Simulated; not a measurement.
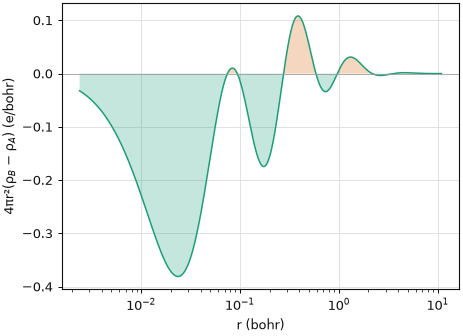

The scandium ion Sc⁺ in [Ar] 3d1 4s1 was computed at two levels of relativity: the Dirac run; the non-relativistic run. Computed with the in-house radial solver. Models: Dirac Kohn-Sham, BLYP, spin-unpolarised, spherical densities, finite nucleus and non-relativistic Kohn-Sham, BLYP, spin-unpolarised, spherical densities, point nucleus.

The plot shows the radial density of run B less that of run A; on the logarithmic r axis, areas aren't charges.

Which run is A and which is B? Where does the charge move?

Answer. A is the Dirac run; B is the non-relativistic run. B holds 0.045 electrons more than A where the difference is positive (most at r = 0.39 bohr) and 0.045 electrons fewer where it is negative (most at r = 0.024 bohr), with no net change. Relativity draws the inner s and p1/2 density in, so the more relativistic run gains charge close to the nucleus.

Of two timed runs behind this, the shorter needed 0.1 s of wall time and the longer 0.11 s, on one thread (processor not recorded).
